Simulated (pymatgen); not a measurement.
# Neutron powder lines of Ce

Ce is cubic, space group Fm3̄m (No. 225). This is a computed pattern, not a measured one: kinematic neutron intensities for neutrons of 1.594 Å from 10° to 90°, with the atoms at rest, nuclear scattering alone. Lines under 1 % of the strongest are left out. Each line is drawn as a peak 0.32° wide.

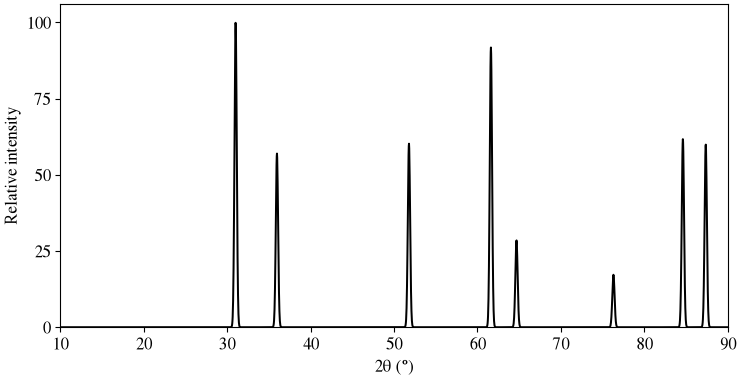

## Read from the plot

1. Where would the line at 87.35° stand with neutrons of 1.8 Å?
2. What d belongs to the highest line, at 2θ = 31.03°?
3. The line at 87.35° is (420). How long is the edge of the cubic cell?

## Answers

1. The spacing stays at 1.154 Å, so sin θ = 1.8 / (2 × 1.154) = 0.7799 and 2θ = 102.5°.
2. d = λ / (2 sin θ) = 1.5940 / (2 × sin 15.515°) = 2.980 Å; the planes are (111).
3. a = d√20 = 1.154 × 4.472 = 5.16 Å.

The run (pymatgen, neutron powder pattern, Ce) took 1.7 s on 1 thread of Arm Neoverse V2, shared host.
